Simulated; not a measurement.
# Run report: NbAs, single-point calculation

The run: single-point calculation of NbAs (4 atoms in the cell). Method and program: DFT PBE, scalar-relativistic, plane waves, PAW, no spin polarisation.

The structure derives from an entry of the Crystallography Open Database. Figures and captions count atoms from 1; the log counts them from 0 in places.

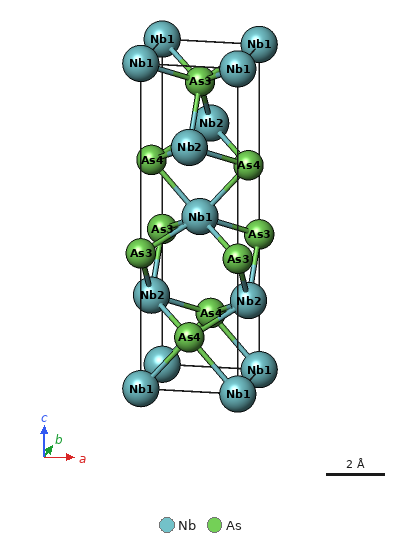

**Figure 1.** The input geometry (ball-and-stick view of the cell 2 times as large as that of the calculation, set on its symmetry axes, seen slightly off an axis; atoms are numbered from 1 in the order of the input). Near neighbours in the crystal (not all of them lie inside the picture): Nb has 6 As at 2.60 to 2.63 Å; As has 6 Nb at 2.60 to 2.63 Å.

**Input file**
```yaml
crystal:
  lattice:
    - [0.0, -3.4517, 0.0]
    - [3.4517, 0.0, 0.0]
    - [-1.72585, 1.72585, 5.84]
  atoms:
    - { symbol: Nb, position: [0.0, 0.0, 0.0] }
    - { symbol: Nb, position: [0.75, 0.25, 0.5] }
    - { symbol: As, position: [0.416, 0.416, 0.832] }
    - { symbol: As, position: [0.166, 0.666, 0.332] }
basis:
  ecutwfc: 420
  fft_grid_basis: typed
kpoints:
  mp_grid: { grid: [10, 10, 10] }
hamiltonian:
  xc: pbe
  pseudopotentials: { kind: paw }
scf:
  occupations: { method: gaussian, width: 0.05 }
  n_extra_bands: 6
output:
  forces: true
  stress: false
  eigenvalues: true
  bader: false
  write_density: false
  volumetric_format: npy
  band_densities:
    - { e_range: [-0.25, 0.25] }
    - { e_range: [-1.2, 0.0] }
    - { e_range: [0.0, 1.2] }
    - { e_range: [-6.29, -4.18] }
    - { e_range: [-4.18, -2.09] }
    - { e_range: [-13.26, -10.66] }
  dos:
    e_range: [-30, 8]
    de: 0.02
    method: { smearing: { sigma: 0.03, scheme: gaussian } }
    projected: { site_lists: { As: [As], Nb: [Nb] } }
checkpoint:
  read: start.run
  write: ck
  compress: false
  write_wavefunctions: false
  write_every: 100000
```

Launch command:
```bash
dft run input.yaml --threads 1 --pin off --max-ram 2560MiB --backend cpu --events-out ev --progress --plain --runs-dir out
```

**What the program printed**
```
scf.n_extra_bands = 6 over 28 filled bands (N_el = 56.0): the run solves 34 bands
Engine: dft, aarch64-unknown-linux-gnu
Pseudopotentials: kind: paw
Pseudopotential: Nb, paw, valence charge 13, recommended cutoff 420 eV (normal), Nb.paw
Pseudopotential: As, paw, valence charge 15, recommended cutoff 420 eV (normal), As.paw
Functional definition: PBE
  parameter kappa = 0.804
  parameter beta = 0.06672455060314922
  exchange = pbe_x(kappa = kappa, mu = beta*pi^2/3)
  correlation = pbe_c(beta = beta)
Crystal: 4 atoms, lattice volume = 69.579 Å³
Basis set: ecut = 420 eV, 1371 PW (Γ), exchange–correlation on 48×48×90 points (8 copies of the dense FFT grid, shifted against one another)
Bands: 34, of which v1, the nominal top of the filled ones, is band 28 counted from 1 (27 counted from 0)
Symmetry: 8 space group operations
Space group: I41md (ITA 109), of the structure as read, at distance tolerance 4.1e-5 Å
k-points: 102 of 1000 (time reversal used)
Non-local potential: Nb, projectors of the file, l = 0: 3, l = 1: 2, l = 2: 2, l = 3: 1
Non-local potential: As, projectors of the file, l = 0: 2, l = 1: 2, l = 2: 3, l = 3: 1
PAW form: soft (Blöchl's): semilocal exchange-correlation on the pseudo side does not see the compensation charge
PAW one-centre angular grid: Nb, 590 points (default); XC on 64 Gauss nodes
PAW one-centre angular grid: As, 590 points (default); XC on 64 Gauss nodes
Initial density: read from a saved state, or passed on in memory by an earlier SCF of this step, an earlier step, the calling program or the single point that the run made first
Stability of the state it starts from, as read at its close in the unpolarized treatment: not read negative (Ritz values of 1 − χ₀K, real part plus size of imaginary part, from 1.0 to 1.2, by its mixing steps under the symmetry group of the SCF that read it)
Initial wavefunctions: pseudopotential atomic-orbital guess
Functional: x = pbe(κ = 0.804, μ = 0.2195149727645171), c = pbe(β = 0.06672455060314922)
iter 1 solved again at ethr=1.13e-8 eV; its pass at ethr=3.10e-3 eV (dr2=6.31e-6 eV) is discarded
SCF iter   1: F=—  HF=-18819.579025 eV  |F-HF|=—  |Δ(HF+E_count)|=         —  Δρ=3.93e-6  dr2=1.15e-8  ethr=1.13e-8  ⟨swp⟩=3.4  Hψ=23116  notcnv=0
preconditioner: auto → Kerker (q_TF=auto, 2.631 Å⁻¹)  [metal: Δε(μ)=0.039 eV  Ē_g=6.921 eV  σ=0.050 eV  W_gap=0.40  n_scr=24 (ndim 8)  ℏωp=19.9 eV  f_vac=0.000  D(μ)=0.87/eV (n_scr^D=2)]
SCF iter   2: F=-18819.579025 eV  HF=-18819.579025 eV  |F-HF|=1.18e-9  |Δ(HF+E_count)|=   4.71e-9  Δρ=2.69e-6  dr2=5.32e-9  ethr=2.06e-11  ⟨swp⟩=5.3  Hψ=11926  notcnv=0
SCF 1 converged in 2 iterations: F = -18819.579025 eV  dr2 = 5.32e-9
  greatest PAW one-centre occupation: 0.999 electrons in one spin orbital (limit 2), on the As atom at site 3 (counted from 0), in its partial waves of l = 2
NSCF: frozen V_eff on 39 k-points
SCF converged after 2 iterations
Free energy (F): -18819.579025 eV
Harris-Foulkes:  -18819.579025 eV  (|F-HF|=1.18e-9)
Internal energy: -18819.577932 eV  (E = F + TS)
E sigma→0 (E₀):  -18819.578478 eV
Entropy (-TS):   -0.001094 eV (-0.273 meV/atom)
Fermi energy:    16.304013 eV
--- Per-component energies (eV) ---
  E_band       = -484.193952
  E_kinetic    = 999.049326
  E_local      = -4331.957188  (includes V_loc(G=0)·N_el)
  E_nonlocal   = -1101.136288
  E_hartree    = 2145.455337
  E_xc         = -512.207943
  E_vxc        = -588.363354  (∫ρ·V_xc dr)
  E_paw        = -9818.529286  (= ΣΔE_a)
  E_vpaw       = 247.303507  (= ΣTr[D̂ρ^β])
  E_aug_tail   = 0.000027  (compensation charges beyond the density's cutoff)
  E_ewald      = -6200.251917
  E_smearing   = -0.001094  (= −TS)
  E_closure    = -0.000000  (closes the sum)
  Σ components = -18819.579025   (vs F -18819.579025, Δ=0.00e0)
--- Forces (eV/Å), atoms counted from 1 ---
  atom   1  Nb    -0.00000000     0.00000000    -0.29502251
  atom   2  Nb    -0.00000000     0.00000000    -0.29502251
  atom   3  As    -0.00000000    -0.00000000     0.29501869
  atom   4  As     0.00000000     0.00000000     0.29501869
  max |Σ_I F_I| component: 7.63e-6 eV/Å
--- Band table (eV; the first three rows and the last of 102) ---
  k-point 0: bands = ["-38.8023", "-38.7738", "-19.2039", "-19.2039", "-19.1878", "-19.1837", "-19.1813", "-19.1798", "-19.1755", "-19.1747", "-19.1747", "-19.1726", "-15.0280", "-14.9135", "-14.9135", "-14.7599", "-14.7599", "-14.7132", "3.0773", "5.3573", "10.0986", "13.4895", "14.0524", "14.0524", "14.2762", "14.6350", "14.9213", "14.9213", "17.0290", "17.6044", "18.7170", "19.3140", "19.3140", "20.0147"]
  k-point 1: bands = ["-38.8016", "-38.7745", "-19.2040", "-19.2040", "-19.1877", "-19.1837", "-19.1813", "-19.1799", "-19.1755", "-19.1746", "-19.1746", "-19.1728", "-15.0205", "-14.9143", "-14.9143", "-14.7591", "-14.7591", "-14.7212", "3.1182", "5.2699", "10.2265", "13.4504", "13.9869", "13.9869", "14.2245", "14.5921", "15.0198", "15.0198", "17.0418", "17.5889", "18.8210", "19.1736", "19.1736", "19.7427"]
  k-point 2: bands = ["-38.7996", "-38.7765", "-19.2045", "-19.2045", "-19.1872", "-19.1838", "-19.1812", "-19.1800", "-19.1755", "-19.1741", "-19.1741", "-19.1732", "-14.9987", "-14.9164", "-14.9164", "-14.7569", "-14.7569", "-14.7441", "3.2392", "5.0357", "10.5807", "13.3432", "13.8549", "13.8549", "14.0954", "14.4360", "15.2444", "15.2444", "17.0793", "17.5442", "18.8775", "18.8775", "19.0822", "19.3853"]
  k-point 101: bands = ["-38.7651", "-38.7651", "-19.2108", "-19.2108", "-19.1867", "-19.1867", "-19.1808", "-19.1808", "-19.1756", "-19.1756", "-19.1610", "-19.1610", "-15.0995", "-15.0995", "-14.9187", "-14.9187", "-14.7866", "-14.7866", "5.4538", "5.4538", "11.2825", "11.2825", "11.6921", "11.6921", "13.4761", "13.4761", "15.7327", "15.7327", "18.7323", "18.7323", "18.9581", "18.9581", "19.8753", "19.8753"]
--- Band densities, each state counted as filled ---
  window                                       electrons  max residual (eV)  cut levels
  e_range: [-0.25, 0.25]                        0.392000             1.1e-4           0
  e_range: [-1.2, 0]                            3.116000             2.3e-6           0
  e_range: [0, 1.2]                             2.286000             1.4e-4           0
  e_range: [-6.29, -4.18]                       4.026000             2.2e-6           0
  e_range: [-4.18, -2.09]                       7.014000             2.3e-6           0
  e_range: [-13.26, -10.66]                     4.000000             2.1e-6           0
```

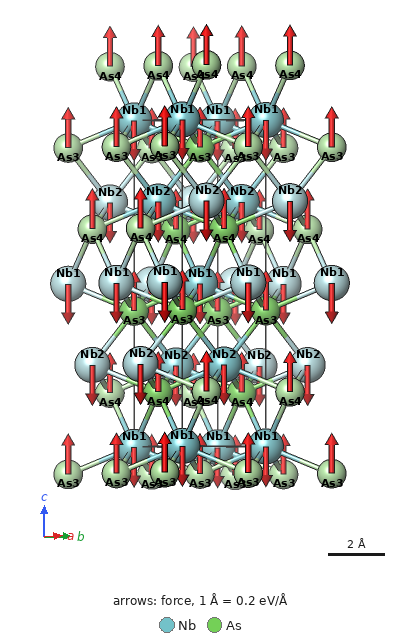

**Figure 2.** Forces on the atoms as red arrows (ball-and-stick view of the cell 2 times as large as that of the calculation, set on its symmetry axes, seen at an oblique angle; neighbours outside the cell are drawn fainter; atoms are numbered from 1 in the order of the input). The largest act on Nb1, Nb2 (0.30 eV/Å); As3, As4 (0.30 eV/Å). The geometry is not a stationary point of this energy.

**Results in brief**

- outcome: converged
- space group (tolerance 0.01 Å): I4₁md (109)
- electrons treated: 56
- free energy: −18819.5790 eV
- Fermi energy: 16.304 eV
- gap on the k-point mesh: none (metallic)
- largest force (length of the vector): 0.295 eV/Å
- hardware: 1 thread of Arm Neoverse V2, 112 GiB of memory available, shared host
- wall time: 25 s
- peak memory: 0.43 GiB
